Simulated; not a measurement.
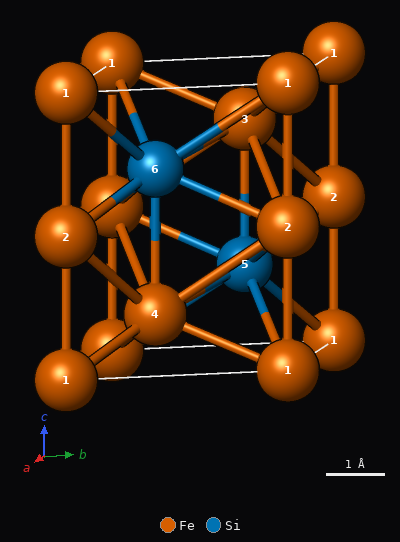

Fig. 1: The structure as given in the input (ball-and-stick view of the cell of the calculation, seen slightly off an axis; atoms are numbered from 1 in the order of the input). An atom can appear more than once, as a periodic image.

## Fe$_{2}$Si: single-point calculation (part 1 of 2)

The run: single-point calculation of Fe$_{2}$Si (P-3m1, 6 atoms in the cell). Method and program: DFT, PBE, plane waves, PAW, spin-polarised.

The structure derives from an entry of the Crystallography Open Database. Some settings of this run were made unusual or wrong on purpose. Figures and captions count atoms from 1; the log counts them from 0 in places.

Log
```
band count auto-derived: 60 (N_el = 72.0; filled up to band 36; 50 by the electrons, moments and atoms)
Engine: dft, aarch64-unknown-linux-gnu
Pseudopotentials: kind: paw
Pseudopotential: Fe, paw, valence charge 16, recommended cutoff 420 eV (normal), Fe.paw
Pseudopotential: Si, paw, valence charge 4, recommended cutoff 420 eV (normal), Si.paw
Functional definition: PBE
  parameter kappa = 0.804
  parameter beta = 0.06672455060314922
  exchange = pbe_x(kappa = kappa, mu = beta*pi^2/3)
  correlation = pbe_c(beta = beta)
Crystal: 6 atoms, lattice volume = 72.304 Å³
Basis set: ecut = 420 eV, 1397 PW (Γ), exchange–correlation on 60×60×72 points (8 copies of the dense FFT grid, shifted against one another)
Bands: 60, of which v1, the nominal top of the filled ones, is band 36 counted from 1 (35 counted from 0)
Symmetry: 12 space group operations
Space group: P-3m1 (ITA 164), of the structure as read, at distance tolerance 4.2e-5 Å
Magnetic group: BNS 164.85 (UNI 1315), of the structure as read, at distance tolerance 4.2e-5 Å
k-points: 34 of 216
Non-local potential: Fe, projectors of the file, l = 0: 3, l = 1: 2, l = 2: 3, l = 3: 1
Non-local potential: Si, projectors of the file, l = 0: 2, l = 1: 2, l = 2: 2
PAW form: soft (Blöchl's): semilocal exchange-correlation on the pseudo side does not see the compensation charge
PAW one-centre angular grid: Fe, 590 points (default); XC on 64 Gauss nodes
PAW one-centre angular grid: Si, 110 points (default); XC on 64 Gauss nodes
Initial density: superposition of atomic densities (chi_scale 0.1, normalization cell)
Starting moments: Σ|m| = 10 μB on 4 of 6 sites
Initial wavefunctions: pseudopotential atomic-orbital guess
Functional: x = pbe(κ = 0.804, μ = 0.2195149727645171), c = pbe(β = 0.06672455060314922)
SCF iter   1: F=—  HF=-19202.378656 eV  |F-HF|=—  |Δ(HF+E_count)|=         —  Δρ=1.93e-1 (↑1.93e-1 ↓1.11e-1)  dr2=4.17e0  dr2_m=1.50e1  M=2.863 μB ∫|m|=3.053 μB  β_m=0.30  ethr=3.10e-3  ⟨swp⟩=6.9  Hψ=16348  notcnv=0
Mixer restart at iter 1: flushing history
preconditioner: auto → Kerker (q_TF=auto, 2.726 Å⁻¹)  [metal: Δε(μ)=0.002 eV  Ē_g=10.632 eV  σ=2.000 eV  W_gap=0.00  n_scr=22 (ndim 8)  ℏωp=27.6 eV  f_vac=0.000  D(μ)=6.64/eV (n_scr^D=84)]
spin=Collinear: Kerker preconditioning applied to the charge; magnetization (m = ρ↑ − ρ↓) channel mixes plain (no charge-response kernel on spin).
SCF iter   2: F=—  HF=-19200.137765 eV  |F-HF|=—  |Δ(HF+E_count)|=    2.24e0  Δρ=1.15e-1 (↑1.15e-1 ↓1.05e-1)  dr2=4.35e-1  dr2_m=7.98e0  M=2.660 μB ∫|m|=2.847 μB  β_m=0.60  ethr=3.10e-3  ⟨swp⟩=2.0  Hψ=6024  notcnv=0
SCF iter   3: F=—  HF=-19202.778504 eV  |F-HF|=—  |Δ(HF+E_count)|=    2.64e0  Δρ=7.07e-2 (↑7.07e-2 ↓3.27e-2)  dr2=7.57e-1  dr2_m=1.66e0  M=1.243 μB ∫|m|=1.375 μB  β_m=0.63  ethr=6.04e-4  ⟨swp⟩=2.1  Hψ=7642  notcnv=0
SCF iter   4: F=—  HF=-19202.222066 eV  |F-HF|=—  |Δ(HF+E_count)|=   5.56e-1  Δρ=1.88e-2 (↑6.58e-3 ↓1.88e-2)  dr2=3.13e-1  dr2_m=7.67e-2  M=0.385 μB ∫|m|=0.471 μB  β_m=0.79  ethr=6.04e-4  ⟨swp⟩=2.2  Hψ=7026  notcnv=0
SCF iter   5: F=—  HF=-19202.097455 eV  |F-HF|=—  |Δ(HF+E_count)|=   1.25e-1  Δρ=1.58e-2 (↑5.73e-3 ↓1.58e-2)  dr2=2.37e-1  dr2_m=2.17e-2  M=-0.104 μB ∫|m|=0.114 μB  β_m=0.73  ethr=4.35e-4  ⟨swp⟩=2.0  Hψ=5514  notcnv=0
SCF iter   6: F=—  HF=-19202.170086 eV  |F-HF|=—  |Δ(HF+E_count)|=   7.26e-2  Δρ=9.27e-3 (↑6.84e-3 ↓9.27e-3)  dr2=1.50e-1  dr2_m=2.73e-3  M=-0.018 μB ∫|m|=0.056 μB  β_m=0.87  ethr=3.29e-4  ⟨swp⟩=1.0  Hψ=4692  notcnv=0
SCF iter   7: F=—  HF=-19202.176227 eV  |F-HF|=—  |Δ(HF+E_count)|=   6.14e-3  Δρ=4.65e-3 (↑4.65e-3 ↓1.43e-3)  dr2=1.31e-2  dr2_m=4.28e-3  M=0.069 μB ∫|m|=0.080 μB  β_m=0.93  ethr=2.08e-4  ⟨swp⟩=1.9  Hψ=4647  notcnv=0
SCF iter   8: F=—  HF=-19202.175876 eV  |F-HF|=—  |Δ(HF+E_count)|=   3.51e-4  Δρ=9.56e-4 (↑9.56e-4 ↓4.41e-4)  dr2=1.09e-3  dr2_m=1.72e-4  M=0.019 μB ∫|m|=0.022 μB  β_m=0.97  ethr=1.82e-5  ⟨swp⟩=1.5  Hψ=4602  notcnv=0
SCF iter   9: F=—  HF=-19202.175796 eV  |F-HF|=—  |Δ(HF+E_count)|=   7.97e-5  Δρ=3.72e-4 (↑1.69e-4 ↓3.72e-4)  dr2=9.99e-5  dr2_m=3.16e-5  M=0.005 μB ∫|m|=0.005 μB  β_m=0.96  ethr=1.51e-6  ⟨swp⟩=2.2  Hψ=5474  notcnv=0
SCF iter  10: F=—  HF=-19202.175795 eV  |F-HF|=—  |Δ(HF+E_count)|=   8.44e-7  Δρ=2.63e-4 (↑2.19e-4 ↓2.63e-4)  dr2=1.37e-4  dr2_m=3.61e-6  M=0.003 μB ∫|m|=0.003 μB  β_m=0.87  ethr=1.39e-7  ⟨swp⟩=2.0  Hψ=6376  notcnv=0
SCF iter  11: F=—  HF=-19195.182881 eV  |F-HF|=—  |Δ(HF+E_count)|=         —  Δρ=7.93e-3 (↑7.93e-3 ↓7.93e-3)  dr2=1.34e-1  dr2_m=9.39e-8  M=-0.001 μB ∫|m|=0.003 μB  β_m=0.87  ethr=1.39e-7  ⟨swp⟩=2.1  Hψ=4921  notcnv=0
Mixer restart at iter 11: flushing history
iteration 11: the input's own smearing fills from here on; a Gaussian of 2 eV has filled iterations ahead of it
SCF iter  12: F=—  HF=-19195.509899 eV  |F-HF|=—  |Δ(HF+E_count)|=   3.27e-1  S|Δr|=    0.00e0  Δρ=5.67e-2 (↑5.67e-2 ↓5.67e-2)  dr2=1.03e1  dr2_m=2.70e-8  M=-0.001 μB ∫|m|=0.002 μB  β_m=0.17  ethr=1.39e-7  ⟨swp⟩=4.4  Hψ=12746  notcnv=0  recentre
SCF iter  13: F=—  HF=-19195.179372 eV  |F-HF|=—  |Δ(HF+E_count)|=   3.31e-1  S|Δr|=    0.00e0  Δρ=8.21e-3 (↑8.21e-3 ↓8.21e-3)  dr2=1.74e-1  dr2_m=6.99e-8  M=-0.001 μB ∫|m|=0.003 μB  β_m=0.14  ethr=1.39e-7  ⟨swp⟩=4.4  Hψ=12250  notcnv=0
SCF iter  14: F=—  HF=-19195.170958 eV  |F-HF|=—  |Δ(HF+E_count)|=   8.41e-3  S|Δr|=    0.00e0  Δρ=3.37e-3 (↑3.36e-3 ↓3.37e-3)  dr2=2.06e-2  dr2_m=4.76e-8  M=-0.001 μB ∫|m|=0.002 μB  β_m=0.16  ethr=1.39e-7  ⟨swp⟩=3.0  Hψ=7524  notcnv=0
SCF iter  15: F=—  HF=-19195.166351 eV  |F-HF|=—  |Δ(HF+E_count)|=   4.61e-3  S|Δr|=    0.00e0  Δρ=2.13e-3 (↑2.13e-3 ↓2.13e-3)  dr2=1.32e-2  dr2_m=1.70e-8  M=-0.001 μB ∫|m|=0.002 μB  β_m=0.17  ethr=1.39e-7  ⟨swp⟩=2.9  Hψ=8661  notcnv=0
SCF iter  16: F=—  HF=-19195.164688 eV  |F-HF|=—  |Δ(HF+E_count)|=   1.66e-3  S|Δr|=    0.00e0  Δρ=4.92e-4 (↑4.92e-4 ↓4.91e-4)  dr2=5.15e-4  dr2_m=5.84e-9  M=-0.001 μB ∫|m|=0.002 μB  β_m=0.32  ethr=1.39e-7  ⟨swp⟩=2.0  Hψ=7066  notcnv=0
SCF iter  17: F=—  HF=-19195.164562 eV  |F-HF|=—  |Δ(HF+E_count)|=   1.27e-4  S|Δr|=    0.00e0  Δρ=4.02e-4 (↑4.01e-4 ↓4.02e-4)  dr2=5.63e-4  dr2_m=5.46e-9  M=-0.001 μB ∫|m|=0.002 μB  β_m=0.56  ethr=1.39e-7  ⟨swp⟩=2.5  Hψ=5465  notcnv=0
SCF iter  18: F=—  HF=-19195.164441 eV  |F-HF|=—  |Δ(HF+E_count)|=   1.20e-4  S|Δr|=    0.00e0  Δρ=7.12e-5 (↑7.12e-5 ↓6.87e-5)  dr2=9.22e-6  dr2_m=4.89e-9  M=-0.001 μB ∫|m|=0.002 μB  β_m=0.64  ethr=1.39e-7  ⟨swp⟩=2.0  Hψ=4935  notcnv=0
SCF iter  19: F=—  HF=-19195.164440 eV  |F-HF|=—  |Δ(HF+E_count)|=   1.43e-6  S|Δr|=    0.00e0  Δρ=6.80e-5 (↑6.80e-5 ↓6.52e-5)  dr2=1.34e-5  dr2_m=4.74e-9  M=-0.001 μB ∫|m|=0.002 μB  β_m=0.64  ethr=1.28e-8  ⟨swp⟩=2.0  Hψ=4100  notcnv=0
SCF iter  20: F=—  HF=-19195.164440 eV  |F-HF|=—  |Δ(HF+E_count)|=   4.11e-7  S|Δr|=    0.00e0  Δρ=6.76e-6 (↑4.05e-6 ↓6.76e-6)  dr2=7.01e-8  dr2_m=4.50e-9  M=-0.001 μB ∫|m|=0.002 μB  β_m=0.82  ethr=1.39e-10  ⟨swp⟩=3.0  Hψ=12663  notcnv=0
SCF iter  21: F=—  HF=-19195.164440 eV  |F-HF|=—  |Δ(HF+E_count)|=   1.35e-8  S|Δr|=    0.00e0  Δρ=9.74e-6 (↑9.72e-6 ↓9.74e-6)  dr2=2.98e-7  dr2_m=4.30e-9  M=-0.001 μB ∫|m|=0.002 μB  β_m=0.86  ethr=9.74e-11  ⟨swp⟩=3.0  Hψ=9903  notcnv=0  recentre
SCF iter  22: F=—  HF=-19195.164440 eV  |F-HF|=—  |Δ(HF+E_count)|=   2.84e-9  S|Δr|=    0.00e0  Δρ=6.91e-6 (↑2.80e-6 ↓6.91e-6)  dr2=5.16e-8  dr2_m=4.17e-9  M=-0.001 μB ∫|m|=0.002 μB  β_m=0.81  ethr=9.74e-11  ⟨swp⟩=2.0  Hψ=11839  notcnv=0
SCF iter  23: F=—  HF=-19195.164440 eV  |F-HF|=—  |Δ(HF+E_count)|=   2.00e-9  S|Δr|=    0.00e0  Δρ=8.32e-6 (↑8.32e-6 ↓6.45e-6)  dr2=1.49e-7  dr2_m=4.02e-9  M=-0.001 μB ∫|m|=0.002 μB  β_m=0.91  ethr=7.17e-11  ⟨swp⟩=3.0  Hψ=9808  notcnv=0  recentre
SCF iter  24: F=—  HF=-19195.164440 eV  |F-HF|=—  |Δ(HF+E_count)|=   1.29e-8  S|Δr|=    0.00e0  Δρ=1.17e-5 (↑1.03e-5 ↓1.17e-5)  dr2=3.54e-7  dr2_m=4.11e-9  M=-0.000 μB ∫|m|=0.002 μB  β_m=0.72  ethr=7.17e-11  ⟨swp⟩=2.0  Hψ=5114  notcnv=0
SCF iter  25: F=—  HF=-19195.164440 eV  |F-HF|=—  |Δ(HF+E_count)|=   5.05e-7  S|Δr|=    0.00e0  Δρ=6.90e-5 (↑6.90e-5 ↓6.79e-5)  dr2=1.54e-5  dr2_m=7.21e-9  M=0.001 μB ∫|m|=0.001 μB  β_m=0.41  ethr=7.17e-11  ⟨swp⟩=2.0  Hψ=6956  notcnv=0  recentre
SCF iter  26: F=—  HF=-19195.164440 eV  |F-HF|=—  |Δ(HF+E_count)|=   4.83e-7  S|Δr|=    0.00e0  Δρ=1.21e-5 (↑1.21e-5 ↓9.33e-6)  dr2=2.82e-7  dr2_m=1.44e-8  M=0.001 μB ∫|m|=0.002 μB  β_m=0.46  ethr=7.17e-11  ⟨swp⟩=2.0  Hψ=6965  notcnv=0
SCF iter  27: F=—  HF=-19195.164440 eV  |F-HF|=—  |Δ(HF+E_count)|=   4.91e-8  S|Δr|=    0.00e0  Δρ=1.40e-5 (↑1.40e-5 ↓9.21e-6)  dr2=6.53e-8  dr2_m=7.50e-8  M=0.005 μB ∫|m|=0.005 μB  β_m=0.47  ethr=7.17e-11  ⟨swp⟩=2.0  Hψ=11896  notcnv=0
SCF iter  28: F=-19195.164440 eV  HF=-19195.164440 eV  |F-HF|=2.69e-8  |Δ(HF+E_count)|=   1.14e-7  S|Δr|=    0.00e0  Δρ=1.79e-5 (↑1.78e-5 ↓1.79e-5)  dr2=1.73e-8  dr2_m=2.05e-7  M=0.008 μB ∫|m|=0.009 μB  β_m=0.50  ethr=7.17e-11  ⟨swp⟩=3.2  Hψ=10015  notcnv=0
SCF iter  29: F=-19195.164440 eV  HF=-19195.164440 eV  |F-HF|=4.64e-8  |Δ(HF+E_count)|=   2.74e-7  S|Δr|=    0.00e0  Δρ=2.94e-5 (↑2.53e-5 ↓2.94e-5)  dr2=4.28e-8  dr2_m=4.87e-7  M=0.012 μB ∫|m|=0.013 μB  β_m=0.88  ethr=2.40e-11  ⟨swp⟩=3.8  Hψ=10478  notcnv=0
SCF iter  30: F=-19195.164441 eV  HF=-19195.164441 eV  |F-HF|=1.34e-7  |Δ(HF+E_count)|=   1.51e-6  S|Δr|=    0.00e0  Δρ=5.84e-5 (↑3.96e-5 ↓5.84e-5)  dr2=4.03e-7  dr2_m=1.56e-6  M=0.020 μB ∫|m|=0.021 μB  β_m=0.97  ethr=2.40e-11  ⟨swp⟩=4.0  Hψ=12080  notcnv=0
SCF iter  31: F=-19195.164448 eV  HF=-19195.164448 eV  |F-HF|=3.67e-7  |Δ(HF+E_count)|=   6.45e-6  S|Δr|=    0.00e0  Δρ=1.07e-4 (↑1.07e-4 ↓7.51e-5)  dr2=1.32e-6  dr2_m=5.37e-6  M=0.030 μB ∫|m|=0.032 μB  β_m=0.98  ethr=2.40e-11  ⟨swp⟩=3.0  Hψ=9178  notcnv=0
SCF iter  32: F=-19195.164474 eV  HF=-19195.164471 eV  |F-HF|=3.04e-6  |Δ(HF+E_count)|=   2.26e-5  S|Δr|=    0.00e0  Δρ=1.81e-4 (↑1.64e-4 ↓1.81e-4)  dr2=3.21e-7  dr2_m=1.97e-5  M=0.056 μB ∫|m|=0.061 μB  β_m=0.99  ethr=2.40e-11  ⟨swp⟩=3.4  Hψ=10251  notcnv=0
SCF iter  33: F=-19195.164562 eV  HF=-19195.164557 eV  |F-HF|=4.97e-6  |Δ(HF+E_count)|=   8.65e-5  S|Δr|=    0.00e0  Δρ=3.54e-4 (↑3.54e-4 ↓3.12e-4)  dr2=7.32e-6  dr2_m=7.22e-5  M=0.101 μB ∫|m|=0.108 μB  β_m=0.94  ethr=2.40e-11  ⟨swp⟩=4.0  Hψ=11468  notcnv=0
SCF iter  34: F=-19195.164919 eV  HF=-19195.164876 eV  |F-HF|=4.34e-5  |Δ(HF+E_count)|=   3.19e-4  S|Δr|=    0.00e0  Δρ=6.46e-4 (↑6.17e-4 ↓6.46e-4)  dr2=1.74e-6  dr2_m=2.64e-4  M=0.172 μB ∫|m|=0.185 μB  β_m=0.88  ethr=2.40e-11  ⟨swp⟩=4.1  Hψ=12302  notcnv=0
SCF iter  35: F=-19195.166120 eV  HF=-19195.166041 eV  |F-HF|=7.93e-5  |Δ(HF+E_count)|=   1.16e-3  S|Δr|=    0.00e0  Δρ=1.31e-3 (↑1.10e-3 ↓1.31e-3)  dr2=8.73e-5  dr2_m=9.57e-4  M=0.327 μB ∫|m|=0.353 μB  β_m=0.65  ethr=2.40e-11  ⟨swp⟩=5.3  Hψ=13433  notcnv=0
SCF iter  36: F=-19195.169728 eV  HF=-19195.170253 eV  |F-HF|=5.25e-4  |Δ(HF+E_count)|=   4.21e-3  S|Δr|=    0.00e0  Δρ=2.65e-3 (↑1.88e-3 ↓2.65e-3)  dr2=1.14e-3  dr2_m=3.30e-3  M=0.623 μB ∫|m|=0.672 μB  β_m=0.42  ethr=2.40e-11  ⟨swp⟩=6.0  Hψ=15474  notcnv=0
SCF iter  37: F=-19195.169027 eV  HF=-19195.183802 eV  |F-HF|=1.48e-2  |Δ(HF+E_count)|=   1.35e-2  S|Δr|=    0.00e0  Δρ=5.39e-3 (↑2.67e-3 ↓5.39e-3)  dr2=1.72e-2  dr2_m=9.13e-3  M=1.159 μB ∫|m|=1.251 μB  β_m=0.24  ethr=2.40e-11  ⟨swp⟩=6.6  Hψ=17461  notcnv=0
SCF iter  38: F=-19195.127958 eV  HF=-19195.203340 eV  |F-HF|=7.54e-2  |Δ(HF+E_count)|=   1.95e-2  S|Δr|=    0.00e0  Δρ=8.13e-3 (↑3.60e-3 ↓8.13e-3)  dr2=8.14e-2  dr2_m=1.26e-2  M=1.692 μB ∫|m|=1.828 μB  β_m=0.24  ethr=2.40e-11  ⟨swp⟩=6.8  Hψ=18091  notcnv=0
SCF iter  39: F=-19195.030058 eV  HF=-19195.218103 eV  |F-HF|=1.88e-1  |Δ(HF+E_count)|=   1.48e-2  S|Δr|=    0.00e0  Δρ=1.06e-2 (↑5.16e-3 ↓1.06e-2)  dr2=1.99e-1  dr2_m=1.25e-2  M=2.147 μB ∫|m|=2.315 μB  β_m=0.25  ethr=2.40e-11  ⟨swp⟩=6.2  Hψ=16109  notcnv=0
SCF iter  40: F=-19194.853355 eV  HF=-19195.234761 eV  |F-HF|=3.81e-1  |Δ(HF+E_count)|=   1.67e-2  S|Δr|=    0.00e0  Δρ=1.24e-2 (↑8.43e-3 ↓1.24e-2)  dr2=4.01e-1  dr2_m=7.38e-3  M=2.603 μB ∫|m|=2.810 μB  β_m=0.11  ethr=2.40e-11  ⟨swp⟩=6.5  Hψ=17482  notcnv=0
SCF iter  41: F=-19194.581817 eV  HF=-19195.241059 eV  |F-HF|=6.59e-1  |Δ(HF+E_count)|=   6.30e-3  S|Δr|=    0.00e0  Δρ=1.40e-2 (↑1.40e-2 ↓1.26e-2)  dr2=6.92e-1  dr2_m=2.48e-3  M=2.813 μB ∫|m|=3.045 μB  β_m=0.14  ethr=2.40e-11  ⟨swp⟩=6.8  Hψ=17943  notcnv=0
SCF iter  42: F=-19194.552280 eV  HF=-19195.243971 eV  |F-HF|=6.92e-1  |Δ(HF+E_count)|=   2.91e-3  S|Δr|=    0.00e0  Δρ=1.41e-2 (↑1.41e-2 ↓1.30e-2)  dr2=7.25e-1  dr2_m=1.79e-3  M=3.043 μB ∫|m|=3.289 μB  β_m=0.04  ethr=2.40e-11  ⟨swp⟩=5.6  Hψ=14453  notcnv=0
```

Cost: the run behind this (6 atoms in its input) took 32 s (wall time) on 4 threads of Arm Neoverse V2, with a peak memory of 0.56 GiB. Launch command: `dft run input.yaml --threads 4 --pin off --max-ram 8192MiB --backend cpu --events-out ev --progress --plain --runs-dir out`. The host was shared with other jobs. The program was a development build.
